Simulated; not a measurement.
System: Li₃Au, space group Fm-3m (No. 225).

Starting cell:
```yaml
crystal:
  lattice:
    - [0.00000, 3.15100, 3.15100]
    - [3.15100, 0.00000, 3.15100]
    - [3.15100, 3.15100, 0.00000]
  atoms:
    - { symbol: Li, position: [0.25000, 0.25000, 0.25000] }
    - { symbol: Li, position: [0.75000, 0.75000, 0.75000] }
    - { symbol: Li, position: [0.50000, 0.50000, 0.50000] }
    - { symbol: Au, position: [0.00000, 0.00000, 0.00000] }
```

Input of one of the runs behind the figure:
```
crystal:
  lattice:
    - [0.0, 3.1614685154, 3.1614685154]
    - [3.1614685154, 0.0, 3.1614685154]
    - [3.1614685154, 3.1614685154, 0.0]
  atoms:
    - { symbol: Li, position: [0.25, 0.25, 0.25] }
    - { symbol: Li, position: [0.75, 0.75, 0.75] }
    - { symbol: Li, position: [0.5, 0.5, 0.5] }
    - { symbol: Au, position: [0.0, 0.0, 0.0] }
kpoints:
  mp_grid: { grid: [10, 10, 10] }
scf:
  occupations: { method: fermi_dirac, width: 0.03 }
hamiltonian:
  xc: pbesol
  pseudopotentials: { kind: all_electron, datasets: crystal }
output:
  forces: true
  stress: true
  eigenvalues: true
  efg: { contact_densities: true }
```

Command:
```bash
dft run input.yaml --threads 1 --pin off --max-ram 4096MiB --backend cpu --events-out ev --progress --plain --runs-dir out
```

How it was computed, with an electronic-structure code: periodic Kohn-Sham DFT of a crystal at fixed atoms, scaled to the stated factor times the given cell; pressure positive in compression. Level: PBEsol, no spin-orbit coupling.

```json
{"setting": "method", "value": "all-electron PAW"}
{"setting": "relativity", "value": "scalar"}
{"setting": "k mesh", "value": "10×10×10"}
{"setting": "occupations", "value": "Fermi–Dirac"}
{"setting": "smearing width", "value": "0.03 eV"}
{"setting": "nucleus", "value": "Gaussian"}
```

V(given) is 15.64 Å³/atom.

What does the calculation give for the pressure against V/V(given)? The V/V(given) takes the values 0.94, 0.98, 1.01, 1.04.

The pressure falls from 0.819 GPa at V/V(given) 0.94 to −2.502 GPa at 1.04, and changes sign near 0.96.

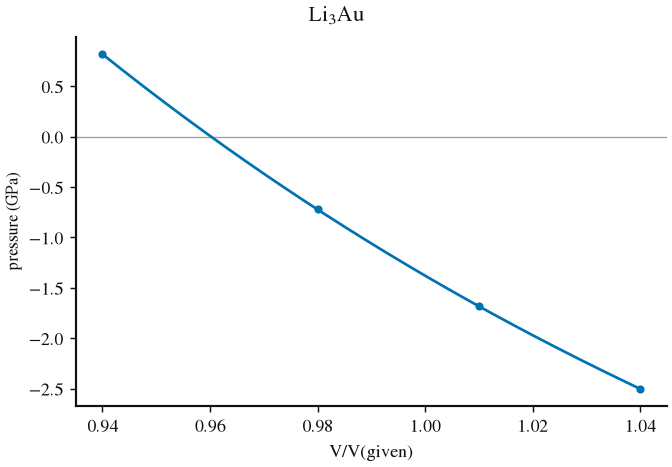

Keep in mind: no spin-orbit coupling on heavy atoms.

Time and hardware: 4 timed runs behind this (inputs of 4 atoms) took 8.7 to 11 s of wall time each, on one thread of Arm Neoverse V1. The hosts were shared, and the program was a development build.
